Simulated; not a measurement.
**C$_{3}$H$_{7}$NSi: molecular dynamics (part 1 of 2)**

- system: C$_{3}$H$_{7}$NSi, SMILES NC#CC[SiH3]
- method: UKS revPBE-d3bj/6-31G*

The geometry comes from this level: PBE0-D4/def2-TZVP. Figures and captions count atoms from 1; the log counts them from 0 in places.

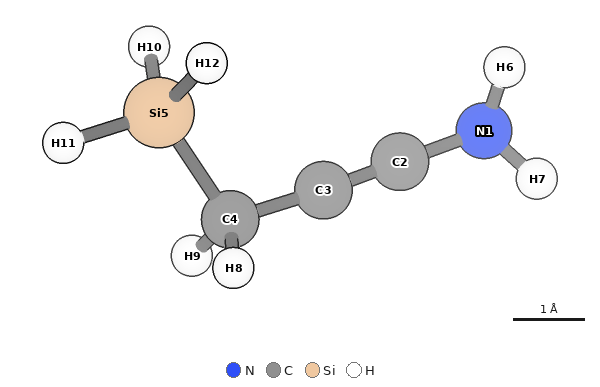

Figure 1. The starting structure (ball-and-stick view, seen at a tilt; atoms are numbered from 1 in the order of the input). Bond lengths as drawn: C–C 1.20 to 1.45 Å, C–H 1.10 Å, C–N 1.35 Å, C–Si 1.89 Å, H–N 1.01 Å and H–Si 1.48 to 1.49 Å.

**Summary**

```json
{"quantity": "outcome", "value": "finished"}
{"quantity": "mean temperature over the second half", "value": "522 K"}
{"quantity": "trajectory", "value": "20 steps, 20 fs"}
{"quantity": "ensemble", "value": "nvt_nose_hoover"}
{"quantity": "temperature in the input", "value": "1000 K"}
{"quantity": "time step", "value": "1 fs"}
{"quantity": "potential energy (last step)", "value": "−12586.8011 eV"}
{"quantity": "mean-field energy (last step)", "value": "−12586.2118 eV"}
{"quantity": "dispersion energy (last step)", "value": "−0.5892 eV"}
{"quantity": "SCF solution under orbital rotations (last step)", "value": "stable"}
{"quantity": "largest force (length of the vector) (last step)", "value": "7.294 eV/Å"}
{"quantity": "dipole moment (last step)", "value": "1.79 D"}
{"quantity": "hardware", "value": "4 threads of AMD EPYC, 23 GiB of memory available, shared host"}
{"quantity": "wall time", "value": "25 s (CPU time 90 s)"}
{"quantity": "peak memory", "value": "0.59 GiB"}
```

**Notes**

So short a trajectory is not equilibrated. The temperature stays far from the 1000 K of the thermostat over the second half: the run isn't equilibrated.

**The input**
```yaml
crystal:
  periodic: [false, false, false]
  atoms:
    - {symbol: N, position_ang: [1.300472, 2.614707, -0.463783]}
    - {symbol: C, position_ang: [0.943767, 1.379078, -0.063874]}
    - {symbol: C, position_ang: [0.669046, 0.250010, 0.254760]}
    - {symbol: C, position_ang: [0.278946, -1.100676, 0.594592]}
    - {symbol: Si, position_ang: [-1.361154, -1.521955, -0.241195]}
    - {symbol: H, position_ang: [0.537337, 3.204827, -0.759519]}
    - {symbol: H, position_ang: [1.932380, 3.098544, 0.156509]}
    - {symbol: H, position_ang: [0.152734, -1.229615, 1.675581]}
    - {symbol: H, position_ang: [1.025318, -1.833369, 0.266872]}
    - {symbol: H, position_ang: [-1.220926, -1.422272, -1.716126]}
    - {symbol: H, position_ang: [-1.763009, -2.910952, 0.114554]}
    - {symbol: H, position_ang: [-2.417910, -0.583427, 0.215828]}
basis:
  gaussian: {orbitals: "6-31G*"}
magnetization: {spin_polarized: true, initial_magnetization: 0}
hamiltonian: {xc: {name: revPBE}, dispersion: d3bj}
md: {timestep: 1 fs, n_steps: 20, ensemble: nvt_nose_hoover, temperature: 1000, initial_velocities: maxwell_boltzmann, seed: 852}
```

Command:
```bash
dft run in.yaml --threads 4 --pin off --events-out ev --progress --plain --max-ram 10444MiB
```

**Output**
```
Functional definition: revPBE
  name "revPBE"
  cite "Zhang & Yang, Phys. Rev. Lett. 80, 890 (1998) doi:10.1103/PhysRevLett.80.890"
  cite "Perdew, Burke & Ernzerhof, Phys. Rev. Lett. 77, 3865 (1996) doi:10.1103/PhysRevLett.77.3865"
  parameter kappa = 1.245
  parameter beta = 0.06672455060314922
  exchange = pbe_x(kappa = kappa, mu = beta*pi^2/3)
  correlation = pbe_c(beta = beta)
1187 factors; their error is unknown
mean field evaluation 1: about -12577.8286 eV, gradient 4.4e1 eV
mean field evaluation 2: about -12570.0492 eV, gradient 5.8e1 eV
mean field evaluation 4: about -12586.6506 eV, gradient 8.1e0 eV
mean field evaluation 8: about -12586.8857 eV, gradient 1.8e-1 eV
mean field evaluation 16: about -12586.8858 eV, gradient 5.8e-5 eV
mean field -12586.88583805 eV, -462.5595228506 hartree, gradient 5.8e-5 eV, S^2 0.000000; 0 other end points of the search recorded, 0 dependent functions left out
the calculation of the forces begins
reference -12586.88588325 eV, -462.5595245119 hartree; 23, 23 occupied and 70, 70 virtual orbitals, 1187 factors
md step     0: t =     0.00 fs  T =  1000.0 K  F+E_penalty+E_count = -12587.48462038 eV  E_kin = 1.292600 eV  conserved = -12586.19202039 eV  (30 SCF iters)
these checks for a lower state are left out or cut short: starts, cluster_reference, orbital_swaps, neighbouring_geometries, increment
1187 factors; their error is unknown
mean field -12586.72578784 eV, -462.5536411140 hartree, gradient 2.1e-5 eV, S^2 0.000000; 0 other end points of the search recorded, 0 dependent functions left out
[... from here on the field's lines of each further geometry are left out, up to the last ...]
md step     1: t =     1.00 fs  T =   887.4 K  F+E_penalty+E_count = -12587.32392875 eV  E_kin = 1.147055 eV  conserved = -12586.17687672 eV  (33 SCF iters, 3 dispersion substeps)
md step     2: t =     2.00 fs  T =   647.6 K  F+E_penalty+E_count = -12586.99163065 eV  E_kin = 0.837025 eV  conserved = -12586.15463544 eV  (33 SCF iters, 3 dispersion substeps)
md step     3: t =     3.00 fs  T =   488.7 K  F+E_penalty+E_count = -12586.79231443 eV  E_kin = 0.631696 eV  conserved = -12586.16071691 eV  (35 SCF iters, 3 dispersion substeps)
md step     4: t =     4.00 fs  T =   401.9 K  F+E_penalty+E_count = -12586.67928778 eV  E_kin = 0.519507 eV  conserved = -12586.15999134 eV  (35 SCF iters, 3 dispersion substeps)
md step     5: t =     5.00 fs  T =   372.9 K  F+E_penalty+E_count = -12586.63761647 eV  E_kin = 0.481992 eV  conserved = -12586.15599242 eV  (35 SCF iters, 3 dispersion substeps)
md step     6: t =     6.00 fs  T =   426.3 K  F+E_penalty+E_count = -12586.70904184 eV  E_kin = 0.551010 eV  conserved = -12586.15862832 eV  (33 SCF iters, 3 dispersion substeps)
md step     7: t =     7.00 fs  T =   534.2 K  F+E_penalty+E_count = -12586.85423853 eV  E_kin = 0.690474 eV  conserved = -12586.16470619 eV  (35 SCF iters, 3 dispersion substeps)
md step     8: t =     8.00 fs  T =   629.2 K  F+E_penalty+E_count = -12586.98218830 eV  E_kin = 0.813351 eV  conserved = -12586.17026595 eV  (33 SCF iters, 3 dispersion substeps)
md step     9: t =     9.00 fs  T =   648.6 K  F+E_penalty+E_count = -12587.00976986 eV  E_kin = 0.838380 eV  conserved = -12586.17341644 eV  (33 SCF iters, 3 dispersion substeps)
md step    10: t =    10.00 fs  T =   567.7 K  F+E_penalty+E_count = -12586.90017311 eV  E_kin = 0.733754 eV  conserved = -12586.16907132 eV  (34 SCF iters, 3 dispersion substeps)
md step    11: t =    11.00 fs  T =   465.1 K  F+E_penalty+E_count = -12586.74921501 eV  E_kin = 0.601223 eV  conserved = -12586.15123299 eV  (33 SCF iters, 3 dispersion substeps)
md step    12: t =    12.00 fs  T =   505.1 K  F+E_penalty+E_count = -12586.80290371 eV  E_kin = 0.652869 eV  conserved = -12586.15389736 eV  (35 SCF iters, 3 dispersion substeps)
md step    13: t =    13.00 fs  T =   657.8 K  F+E_penalty+E_count = -12587.01987049 eV  E_kin = 0.850281 eV  conserved = -12586.17427020 eV  (33 SCF iters, 3 dispersion substeps)
md step    14: t =    14.00 fs  T =   726.4 K  F+E_penalty+E_count = -12587.10976846 eV  E_kin = 0.938922 eV  conserved = -12586.17656516 eV  (33 SCF iters, 3 dispersion substeps)
md step    15: t =    15.00 fs  T =   650.5 K  F+E_penalty+E_count = -12587.00289913 eV  E_kin = 0.840865 eV  conserved = -12586.16883598 eV  (33 SCF iters, 3 dispersion substeps)
md step    16: t =    16.00 fs  T =   503.1 K  F+E_penalty+E_count = -12586.80274006 eV  E_kin = 0.650276 eV  conserved = -12586.16022705 eV  (33 SCF iters, 3 dispersion substeps)
md step    17: t =    17.00 fs  T =   383.5 K  F+E_penalty+E_count = -12586.64138994 eV  E_kin = 0.495738 eV  conserved = -12586.15421126 eV  (33 SCF iters, 3 dispersion substeps)
md step    18: t =    18.00 fs  T =   359.4 K  F+E_penalty+E_count = -12586.61007345 eV  E_kin = 0.464536 eV  conserved = -12586.15482395 eV  (35 SCF iters, 3 dispersion substeps)
md step    19: t =    19.00 fs  T =   423.1 K  F+E_penalty+E_count = -12586.69929364 eV  E_kin = 0.546869 eV  conserved = -12586.16254431 eV  (36 SCF iters, 3 dispersion substeps)
the calculation of the forces begins
reference -12586.21184799 eV, -462.5347541727 hartree; 23, 23 occupied and 70, 70 virtual orbitals, 1187 factors
1187 factors; their error is unknown
mean field evaluation 192: about -12586.2118 eV, gradient 6.3e-5 eV
mean field -12586.21180299 eV, -462.5347525192 hartree, gradient 1.1e-5 eV, S^2 0.000000; 1 other end points of the search recorded, 0 dependent functions left out
the calculation of the forces begins
reference -12586.21184799 eV, -462.5347541727 hartree; 23, 23 occupied and 70, 70 virtual orbitals, 1187 factors
md step    20: t =    20.00 fs  T =   497.6 K  F+E_penalty+E_count = -12586.80101295 eV  E_kin = 0.643240 eV  conserved = -12586.16894269 eV  (32 SCF iters, 3 dispersion substeps)
```

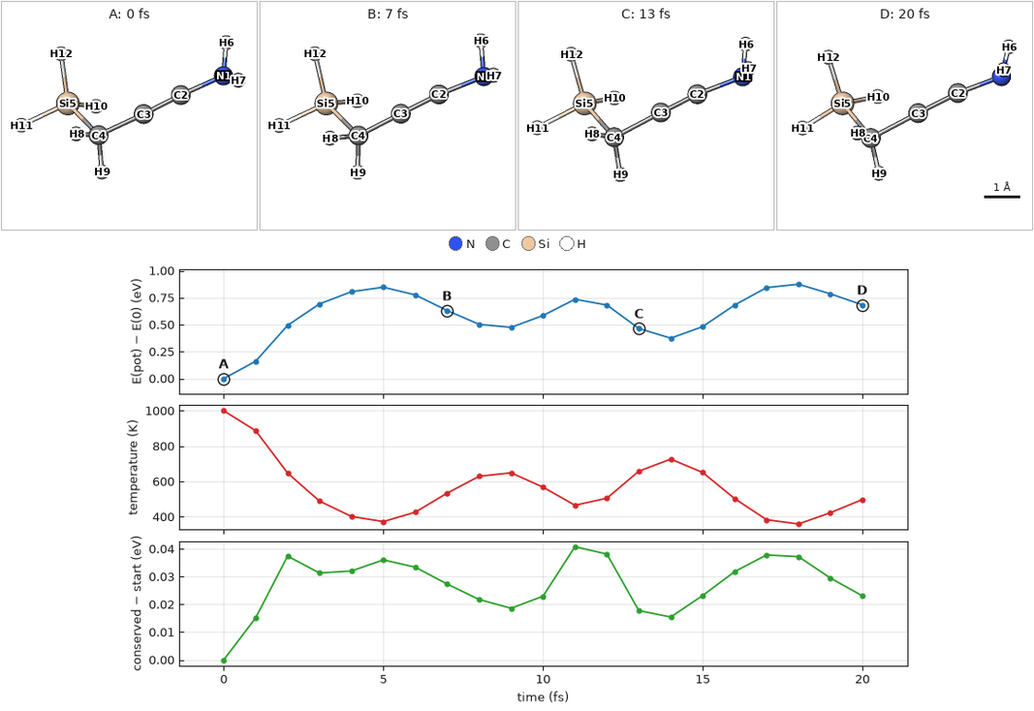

Figure 2. Frames of the molecular dynamics (ball-and-stick, seen at a tilt) above the curves, on which the letters mark them. The trajectory kept here has 21 frames over 20 fs. The temperature starts at 1000 K, ranges from 359 to 1000 K and averages 522 K over the second half. The potential energy ends 0.684 eV above its first value. The conserved quantity stays within 0.041 eV. After an unweighted best fit of the last frame on the first, the root-mean-square displacement is 0.23 Å.

```
Total energy: -12586.80105795 eV, -462.5564072394 hartree
Atom 0 at     1.373641     2.659335    -0.476418 Å, force     1.039913     0.696512     1.302612 eV/Å
Atom 1 at     0.931938     1.451989    -0.083599 Å, force    -2.021390    -6.931537     1.031525 eV/Å
Atom 2 at     0.611240     0.228184     0.203215 Å, force     1.320298     4.186031    -1.042532 eV/Å
Atom 3 at     0.295893    -1.205656     0.660795 Å, force    -0.909860     3.831773    -0.460052 eV/Å
Atom 4 at    -1.375648    -1.535330    -0.235142 Å, force     0.815902     0.920495    -0.983380 eV/Å
Atom 5 at     0.710335     3.211487    -0.990780 Å, force    -0.712943     0.424992    -0.589186 eV/Å
Atom 6 at     1.583777     3.149618     0.411356 Å, force     0.238384     0.477211    -0.551578 eV/Å
Atom 7 at     0.279855    -1.046632     1.746790 Å, force    -0.407815    -0.819462     0.324424 eV/Å
Atom 8 at     1.120020    -1.787140     0.371512 Å, force     1.310304    -1.525479    -0.438135 eV/Å
Atom 9 at    -1.306287    -1.107764    -1.754161 Å, force     0.056107    -0.294966     1.173392 eV/Å
Atom 10 at    -1.691650    -2.940554    -0.195796 Å, force    -0.393495    -1.220138     0.031297 eV/Å
Atom 11 at    -2.435224    -0.760572     0.432090 Å, force    -0.335404     0.254568     0.201614 eV/Å
Dipole moment:    -0.052790     0.303157     0.209437 e Å
```

**Trajectory as extended XYZ (Å, eV, eV/Å), 18 of the 21 frames kept, from step=0 to step=20**
```
12
Properties=species:S:1:pos:R:3:forces:R:3 step=0 time_fs=0.0 energy=-12587.48462 temperature=1000.0
N     1.3005    2.6147   -0.4638    0.3314   0.0524  -0.4866
C     0.9438    1.3791   -0.0639    0.2677   1.3646  -0.3254
C     0.6690    0.2500    0.2548   -0.3841  -1.6379   0.4361
C     0.2789   -1.1007    0.5946    0.0923   0.0409   0.0483
Si   -1.3612   -1.5220   -0.2412   -0.1436  -0.0381  -0.0774
H     0.5373    3.2048   -0.7595   -0.4119   0.3868  -0.1261
H     1.9324    3.0985    0.1565    0.3184   0.3360   0.3516
H     0.1527   -1.2296    1.6756   -0.0375  -0.1082   0.4002
H     1.0253   -1.8334    0.2669    0.2597  -0.3127  -0.0802
H    -1.2209   -1.4223   -1.7161    0.0067   0.0177  -0.2592
H    -1.7630   -2.9110    0.1146   -0.1021  -0.2618   0.0512
H    -2.4179   -0.5834    0.2158   -0.1970   0.1603   0.0674
12
Properties=species:S:1:pos:R:3:forces:R:3 step=1 time_fs=1.0 energy=-12587.32393 temperature=887.4
N     1.3047    2.6198   -0.4667    2.8969  -1.1102   0.9932
C     0.9422    1.3878   -0.0662   -0.2956  -1.5935   0.4687
C     0.6577    0.2301    0.2525    0.7348   2.2071  -0.4235
C     0.2875   -1.0839    0.6004    0.1451  -2.1114  -0.2425
Si   -1.3622   -1.5234   -0.2404    0.3554   0.4941  -0.7876
H     0.5538    3.1424   -0.7517   -2.4037   2.1722  -0.9572
H     1.9335    3.1109    0.1919   -0.3862  -0.0538  -0.3593
H     0.1537   -1.2729    1.6685   -0.0741   0.1270   0.5905
H     1.0359   -1.8685    0.2737   -0.3380   0.4443   0.0629
H    -1.2322   -1.3979   -1.7478   -0.0208  -0.0417   0.3078
H    -1.7597   -2.8813    0.0999   -0.2338  -0.8951   0.1906
H    -2.4165   -0.6075    0.2216   -0.3799   0.3611   0.1564
12
Properties=species:S:1:pos:R:3:forces:R:3 step=2 time_fs=2.0 energy=-12586.99163 temperature=647.6
N     1.3109    2.6242   -0.4689    3.9391  -1.3968   1.7367
C     0.9404    1.3952   -0.0682   -0.6825  -3.7839   1.0534
C     0.6469    0.2120    0.2499    1.6995   5.4649  -1.1314
C     0.2963   -1.0687    0.6060   -0.0851  -4.1683  -0.1145
Si   -1.3632   -1.5247   -0.2398    0.7305   0.9807  -1.3272
H     0.5473    3.1009   -0.7531   -3.1173   2.8515  -1.2546
H     1.9310    3.1227    0.2238   -0.8614  -0.2889  -0.8699
H     0.1539   -1.3150    1.6671   -0.0772   0.3873   0.5269
H     1.0433   -1.8993    0.2811   -0.6786   0.9797   0.1098
H    -1.2437   -1.3740   -1.7765   -0.0338  -0.1037   0.7561
H    -1.7585   -2.8602    0.0871   -0.3386  -1.4205   0.2964
H    -2.4187   -0.6281    0.2288   -0.4946   0.4980   0.2182
12
Properties=species:S:1:pos:R:3:forces:R:3 step=4 time_fs=4.0 energy=-12586.67929 temperature=401.9
N     1.3303    2.6306   -0.4701   -0.1971   0.3019   0.2824
C     0.9349    1.4000   -0.0693   -0.8317  -5.1870   1.4454
C     0.6301    0.1908    0.2417    2.7578   8.8745  -1.7955
C     0.3132   -1.0499    0.6173   -0.9340  -6.9036   0.6408
Si   -1.3642   -1.5261   -0.2401    0.8017   1.2417  -1.5987
H     0.4604    3.0914   -0.7860    0.7526   0.8335   0.1944
H     1.8996    3.1377    0.2609   -0.9174  -0.2143  -0.8872
H     0.1523   -1.3853    1.6772   -0.0188   0.9409   0.0468
H     1.0376   -1.9302    0.2989   -0.6967   1.3422  -0.0049
H    -1.2677   -1.3296   -1.8093   -0.0178  -0.2028   1.2054
H    -1.7663   -2.8610    0.0703   -0.2944  -1.5052   0.2679
H    -2.4374   -0.6546    0.2497   -0.4041   0.4783   0.2031
```
